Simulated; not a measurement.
# Charge state −1 of Ta_Mg in MgF2 (P4_2/mnm), part 2 of 2

Aim: the structure, spin and electronic states of Ta_Mg in MgF2 (P4_2/mnm) with charge −1. The model is a cell of 72 host atoms with 1 Mg taken out and 1 Ta put in.

Plane-wave PAW DFT, PBEsol; relaxation and single points of a defect supercell at fixed charge in a uniform background.

So far: Starting point; Relaxing the atoms, PBEsol.

### 2. Relaxing the atoms, PBEsol (continued)

Level of this step: plane-wave PAW DFT, PBEsol; relaxation of all atoms of a defect supercell at fixed charge in a uniform background; PAW set soft_1.

Relaxation path:

| step | energy less that of the first step (eV) | largest force component (eV/Å) |
| --- | --- | --- |
| 1 | 0.0000 | 2.5175 |
| 2 | -1.1640 | 1.0869 |
| 3 | -1.9711 | 0.5330 |
| 4 | -2.3303 | 0.3565 |
| 5 | -2.4170 | 0.2717 |
| 6 | -2.4596 | 0.1937 |
| 7 | -2.4969 | 0.2907 |
| 8 | -2.4184 | 1.0758 |
| 9 | -2.5620 | 0.0851 |
| 10 | -2.5712 | 0.3119 |
| 11 | -2.5772 | 0.0917 |
| 12 | -2.5824 | 0.1528 |
| 13 | -2.5940 | 0.0944 |
| 14 | -2.5294 | 0.3750 |
| 15 | -2.5999 | 0.0790 |
| 16 | -2.6114 | 0.0737 |
| 17 | -2.6063 | 0.1211 |
| 18 | -2.6141 | 0.0283 |
| 19 | -2.6143 | 0.0331 |
| 20 | -2.6136 | 0.0586 |
| 21 | -2.6146 | 0.0065 |

Relaxation steps 8, 14, 17, 20 were tried and not accepted.

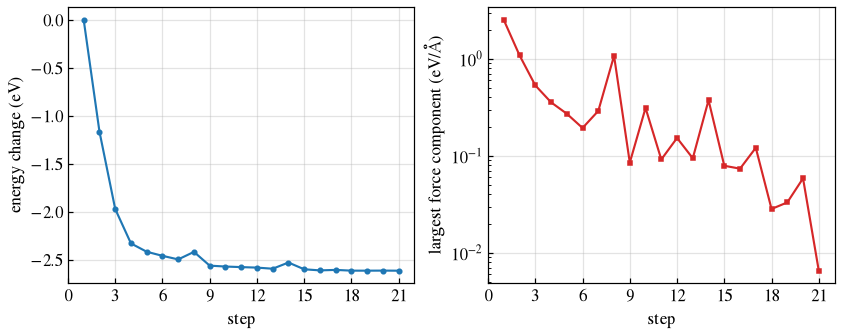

Energy and largest force along the relaxation.

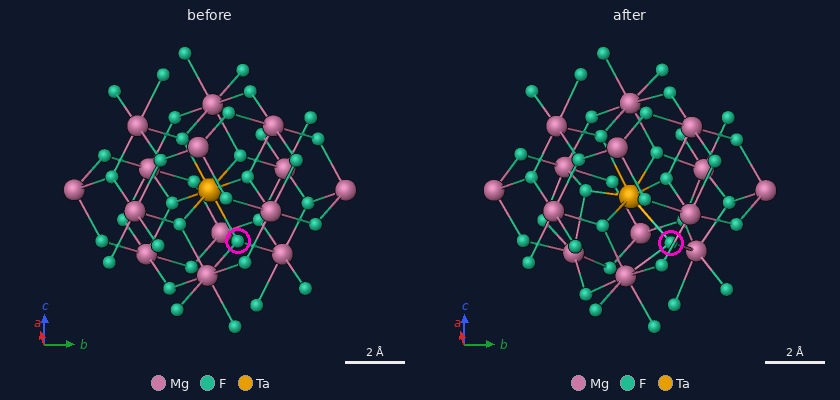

Before and after: the atoms that start within 5 Å of the centre. F28, which moves most, is ringed if it is among them.

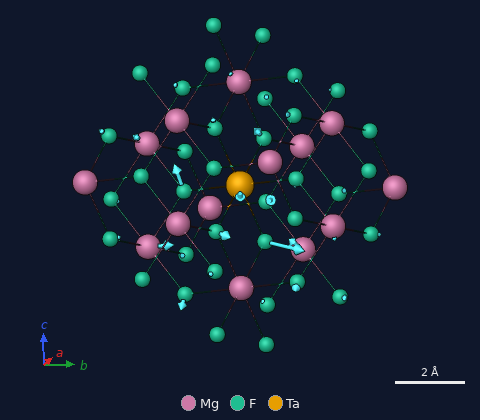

Displacements in the relaxation from the typed sites near the centre, exaggerated, the mean shift taken out; the longest in the cell stands for 0.83 Å.

The atoms that moved most (Å, from the sites as typed, ahead of the random displacement, the mean shift of all atoms taken out):

| atom | dx | dy | dz | length |
| --- | --- | --- | --- | --- |
| F28 | 0.573 | 0.549 | -0.237 | 0.828 |
| F15 | 0.175 | -0.182 | 0.393 | 0.467 |
| Mg7 | 0.185 | 0.290 | 0.000 | 0.344 |
| F48 | 0.242 | 0.162 | -0.125 | 0.317 |
| F35 | -0.257 | 0.159 | 0.078 | 0.312 |
| Ta68 | -0.230 | 0.047 | -0.152 | 0.279 |
| F9 | 0.082 | -0.077 | -0.231 | 0.257 |
| F34 | -0.163 | -0.104 | 0.167 | 0.255 |

The largest force component ends at 0.0065 eV/Å, within the tolerance of 0.02 eV/Å. The energy fell by 2.61 eV, counted from the randomly displaced start.

Neighbours of Ta68 at the end:

| atom | distance (Å) |
| --- | --- |
| F15 | 1.996 |
| F71 | 2.124 |
| F28 | 2.150 |
| F34 | 2.172 |
| F48 | 2.194 |
| F54 | 2.323 |
| Mg62 | 2.924 |
| Mg7 | 3.138 |
| Mg25 | 3.175 |

### 3. Levels and charges at this geometry

The relaxed structure is kept and the sampling changed to a 2×2×2 shifted mesh. This run also reports how far each state near the gap is spread.

The sampling is now a 2×2×2 shifted mesh.

qm1.point/input.yaml

```yaml
crystal:
  checkpoint: "../qm1.relax_smeared.run"
  host: checkpoint
total_charge: -1
basis:
  ecutwfc: 420
  xc_grid: 2
hamiltonian:
  xc: pbesol
  pseudopotentials: { kind: paw, paw: { folder: soft_1 }, xc_functional: pbe }
kpoints:
  mp_grid: { grid: [2, 2, 2], shift: [0.5, 0.5, 0.5] }
scf:
  occupations: { method: fermi_dirac, width: 0.01 }
  max_iter: 60
output:
  forces: true
  eigenvalues: true
  charged_corrections:
    epsilon: [2.03, 2.03, 2.06]
    static_epsilon: [5.73, 5.73, 4.84]
    defect_position: [0.5, 0.5, 0.666667]
  eigenstates: { localisation: true }
  populations: true
  band_densities: [{ bands: [v1, v1] }, { bands: [c1, c1] }]
  write_density: true
  write_potential: true
  volumetric_format: npy
checkpoint:
  read: "../qm1.relax_smeared.run"
  write: "../qm1.point.run"
  compress: false
  write_wavefunctions: false
  write_every: 100000
```

Launch:

```
$ dft run input.yaml --threads 4 --pin off --max-ram 15073MiB --backend cpu --events-out ev --progress --plain --runs-dir out
```

Numbers of over 12 decimals in the logs are rounded to 6 here.

Output:

```text
[...]
crystal.checkpoint: the structure is that of <dir>, a `relax` run, at its step 21: its result, under pbesol at a charge of -1 e; 72 atoms read, 0 with a starting moment; crystal.structure_sha256 for this input is
[...]
Crystal: 72 atoms, lattice volume = 791.292 Å³
Basis set: ecut = 420 eV, 15483 PW (Γ), exchange–correlation on 128×128×128 points (8 copies of the dense FFT grid, shifted against one another)
Bands: 362, of which v1, the nominal top of the filled ones, is band 290 counted from 1 (289 counted from 0)
Symmetry: 1 space group operations
[...]
k-points: 4 of 8 (time reversal used)
[...]
Stability of the state it starts from, as read at its close in the unpolarized treatment: not read negative (Ritz values of 1 − χ₀K, real part plus size of imaginary part, from 1.0 to 1.3, by its mixing steps under no symmetry)
[...]
iter 1 solved again at ethr=4.69e-8 eV; its pass at ethr=3.10e-3 eV (dr2=2.72e-4 eV) is discarded
[...]
SCF iter   6: F=-92308.681209 eV  HF=-92308.681209 eV  |F-HF|=1.31e-8  |Δ(HF+E_count)|=   1.44e-9  Δρ=2.50e-6  dr2=4.28e-8  ethr=1.72e-11  ⟨swp⟩=10.8  Hψ=9635  notcnv=0
SCF 1 converged in 6 iterations: F = -92308.681209 eV  dr2 = 4.28e-8
[...]
SCF converged after 6 iterations
Free energy (F): -92308.681209 eV
[...]
Internal energy: -92308.681180 eV  (E = F + TS)
E sigma→0 (E₀):  -92308.681195 eV
Entropy (-TS):   -0.000029 eV (-0.000 meV/atom)
Fermi energy:    9.265097 eV
[...]
--- Forces (eV/Å), atoms counted from 1 ---
  atom   1  Mg     0.00118798     0.00139488    -0.00113526
  atom   2  Mg     0.00027522     0.00018280     0.00038546
  [... 4 atoms left out ...]
  atom   7  Mg    -0.00465728    -0.00165864    -0.00097901
  [... 7 atoms left out ...]
  atom  15  F      0.00929293     0.00416634    -0.00324158
  [... 12 atoms left out ...]
  atom  28  F      0.00237984    -0.00124111     0.00011217
  [... 5 atoms left out ...]
  atom  34  F     -0.00799483     0.01081028     0.00525448
  [... 13 atoms left out ...]
  atom  48  F     -0.00051944     0.00156486     0.00097109
  [... 5 atoms left out ...]
  atom  54  F      0.00520828    -0.00313751    -0.00128197
  [... 1 atom left out ...]
  atom  56  Mg    -0.00149187     0.00376646    -0.00492166
  [... 5 atoms left out ...]
  atom  62  Mg     0.00048528     0.00250816     0.00132129
  [... 5 atoms left out ...]
  atom  68  Ta    -0.01314090    -0.00539451    -0.00812474
  [... 2 atoms left out ...]
  atom  71  F      0.00397094     0.00261093     0.00119657
  [... 1 atom left out ...]
  max |Σ_I F_I| component: 7.54e-5 eV/Å
[...]
F Makov-Payne    = n/a  (the rows are of the electrons' constant alone; dft place-levels tells what screens the charge)
[...]
--- Band table (eV) ---
[...]
[... further k-points left out ...]
--- Löwdin populations: 72 sites ---
  site symbol       q [e]
     0     Mg      8.3508
     1     Mg      8.3473
  [... 4 atoms left out ...]
     6     Mg      8.4923
  [... 7 atoms left out ...]
    14      F      7.5627
  [... 12 atoms left out ...]
    27      F      7.6205
  [... 5 atoms left out ...]
    33      F      7.6467
  [... 13 atoms left out ...]
    47      F      7.6514
  [... 5 atoms left out ...]
    53      F      7.7004
  [... 1 atom left out ...]
    55     Mg      8.3574
  [... 5 atoms left out ...]
    61     Mg      8.4197
  [... 5 atoms left out ...]
    67     Ta     12.4320
  [... 2 atoms left out ...]
    70      F      7.6347
  [... 1 atom left out ...]
  spilling = 0.004594 (of n_electrons = 580.000000)
--- Band densities, each state counted as filled ---
  window                                       electrons  max residual (eV)  cut levels
  bands: [v1, v1]                               2.000000             1.2e-9           0
  bands: [c1, c1]                               2.000000             2.6e-5           0
```

Run time: 98 s. Hardware: 4 threads of Intel Xeon Platinum 8259CL at 2.50GHz (Skylake/Cascade Lake), shared host; peak memory 5 GiB; 6 min of CPU time.

The column dr2 measures how far the density is from self-consistency, as an energy; F and HF (Harris–Foulkes) agree once it is small.

Under PBEsol at a 2×2×2 shifted mesh the largest force component on this structure is 0.01 eV/Å.

States next to the filling edge at the first k-point, on the run's own zero (eigenstates.tsv). The participation number counts the atoms that a state is spread over, of 72; bands count from 0.

| spin | band | energy (eV) | occupation | participation | largest share on | share |
| --- | --- | --- | --- | --- | --- | --- |
| both | 284 | 2.256 | 2.00 | 18.5 | F30 | 0.16 |
| both | 285 | 2.288 | 2.00 | 9.6 | F27 | 0.27 |
| both | 286 | 2.389 | 2.00 | 6.8 | F65 | 0.34 |
| both | 287 | 2.453 | 2.00 | 16.0 | F65 | 0.15 |
| both | 288 | 8.424 | 2.00 | 5.9 | Ta68 | 0.38 |
| both | 289 | 9.168 | 2.00 | 2.5 | Ta68 | 0.62 |
| both | 290 | 9.361 | 0.00 | 2.2 | Ta68 | 0.67 |
| both | 291 | 10.102 | 0.00 | 41.9 | Ta68 | 0.11 |
| both | 292 | 10.990 | 0.00 | 20.8 | Ta68 | 0.18 |
| both | 293 | 11.165 | 0.00 | 10.2 | Ta68 | 0.29 |
| both | 294 | 11.243 | 0.00 | 6.5 | Ta68 | 0.37 |

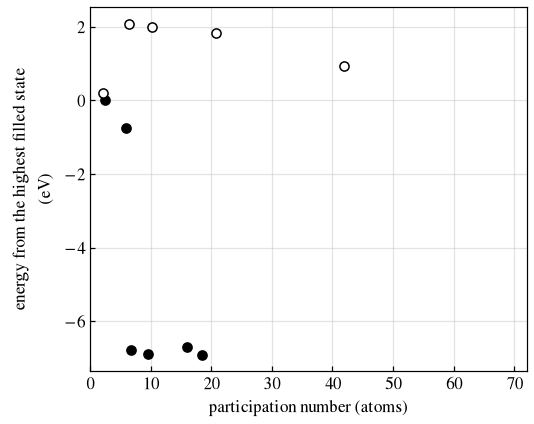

States next to the filling edge at the first k-point: energy against spread. Filled marks are occupied, open marks empty.

Under PBEsol at the first k-point of a 2×2×2 shifted mesh, the highest filled state is spread over 3 of 72 atoms, and the lowest empty one, 0.19 eV above it, is spread over 2 of 72 atoms.

Löwdin populations of the atoms near the centre, and their excess over far atoms of the same element, which can also hold differences between inequivalent host sites (the log counts sites from 0):

| atom | distance from the centre (Å) | electrons | excess |
| --- | --- | --- | --- |
| Ta68 | 0.28 | 12.432 | - |
| F71 | 1.98 | 7.635 | -0.144 |
| F15 | 2.05 | 7.563 | -0.216 |
| F54 | 2.08 | 7.700 | -0.078 |
| F48 | 2.16 | 7.651 | -0.127 |
| F34 | 2.16 | 7.647 | -0.132 |
| F28 | 2.32 | 7.621 | -0.158 |
| Mg62 | 3.07 | 8.420 | 0.069 |

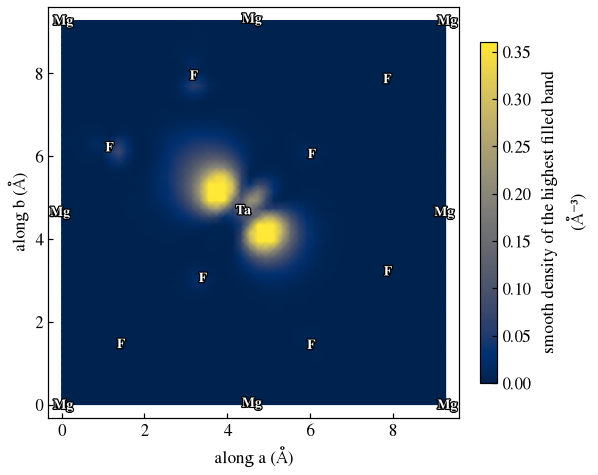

Smooth density of the highest filled band in the ab plane at fractional z = 0.667, through the centre, with atoms of Mg and F and Ta within 0.45 Å of it.

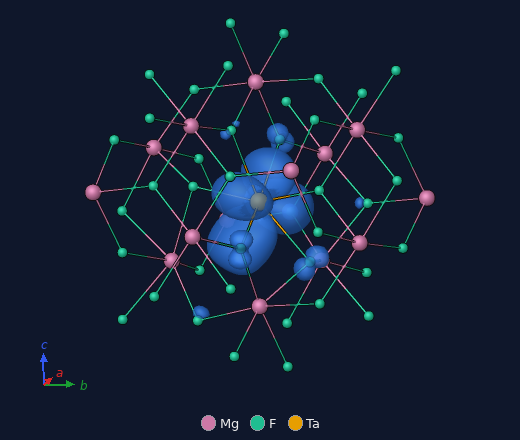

Surface of smooth density of the highest filled band = 0.048 Å⁻³, which holds about 70 % of the integral of its size. Atoms within 5.5 Å of the centre are drawn.

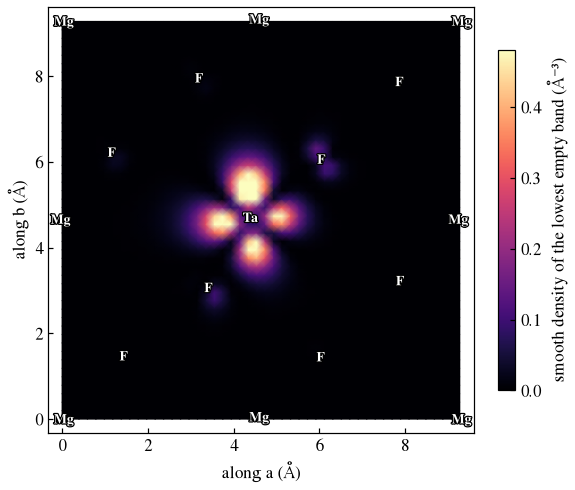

Smooth density of the lowest empty band in the ab plane at fractional z = 0.667, through the centre, with atoms of Mg and F and Ta within 0.45 Å of it.

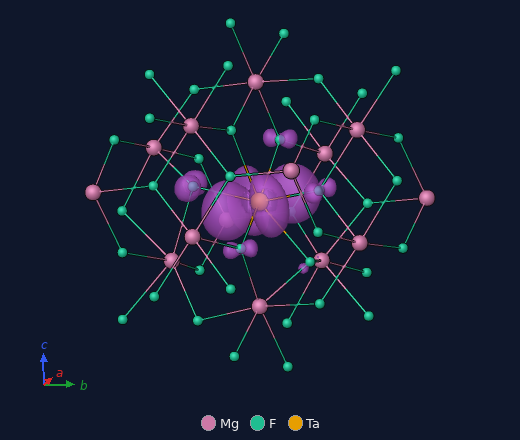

Surface of smooth density of the lowest empty band = 0.059 Å⁻³, which holds about 70 % of the integral of its size. Atoms within 5.5 Å of the centre are drawn.

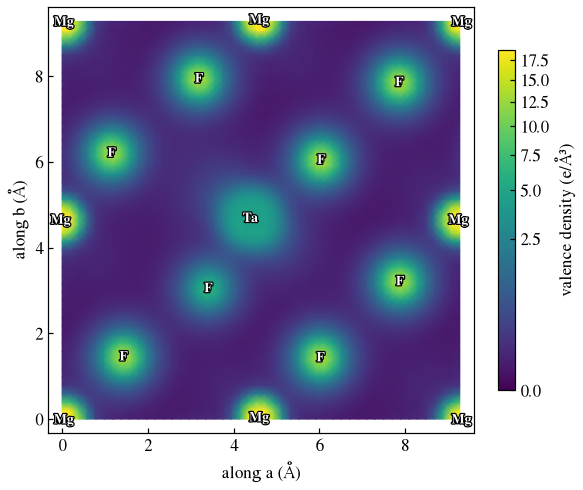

Valence density in the ab plane at fractional z = 0.667, through the centre, with atoms of Mg and F and Ta within 0.45 Å of it. It is the smooth field of the valence electrons, not physical close to the nuclei. The colour scale is stretched toward low values.

From the caveats of place-levels on the PBEsol run of this state at a 2×2×2 shifted mesh, each cut to its opening words:

- charge −1: its displacements don't fall off away from the defect: farther atoms stand 0.054 Å off the host's places

### 4. Outcome

```
charge                                                                 : −1
total moment                                                           : none, the run has no spin polarisation
energy over the lowest state of this charge, uncorrected               : 0.35 eV
energy gained in the first finished relaxation of this state as set up : 2.61 eV, from the randomly displaced start
largest displacement from the ideal sites                              : 0.83 Å
neighbours of Ta68                                                     : F 2.00, F 2.12, F 2.15, F 2.17, F 2.19, F 2.32 Å
move of Ta68 off its site                                              : 0.28 Å
highest filled state at the first k-point                              : spread over 3 of 72 atoms
lowest empty state at the first k-point                                : 0.19 eV above it, spread over 2 of 72 atoms
```

At charge −1 the cell relaxes by 2.61 eV from its start (a figure that depends in part on that start) in its first finished relaxation; after the last one (PBEsol) atoms stand up to 0.83 Å from the ideal sites; at the first k-point the highest filled state is spread over 3 of 72 atoms and the lowest empty one lies 0.19 eV above it. place-levels (PBEsol) holds charge −1 at 2 μB (lowest) and 0 μB (0.32 eV over the lowest), and puts (0/−1) at 7.23 eV (with band filling) above the valence top, with a gap of 6.89 eV. Another run of this charge, with another spin or start, lies 0.35 eV lower under PBEsol at a 2×2×2 shifted mesh, so this is not the ground state. The energy fell by 2.615 eV from the randomly displaced start; against the sites as typed, F28 ends farthest off, by 0.83 Å, once the mean shift is taken out. Fixed occupations did not converge here, and a width of 0.01 eV did. What this leaves open: PBEsol makes the gap too small and tends to spread out bound carriers; spin–orbit coupling, which can matter with heavy atoms, is left out.

[Logs are printed without paths, hosts, clocks, repeated set-up lines and the standing remarks that a program may print on its own settings, such as how far it seeks lower states.]

[Hosts, paths, dates, database ids (printed as entryN), source tags and the programs' standing remarks are cut or masked in the printed files.]

[A defect's name tells the site on which it was built; relaxed atoms can leave that site.]

[For some hosts the program warned that the k-mesh of the response run may be too coarse for force constants and the static dielectric constant; such warnings are not shown here.]
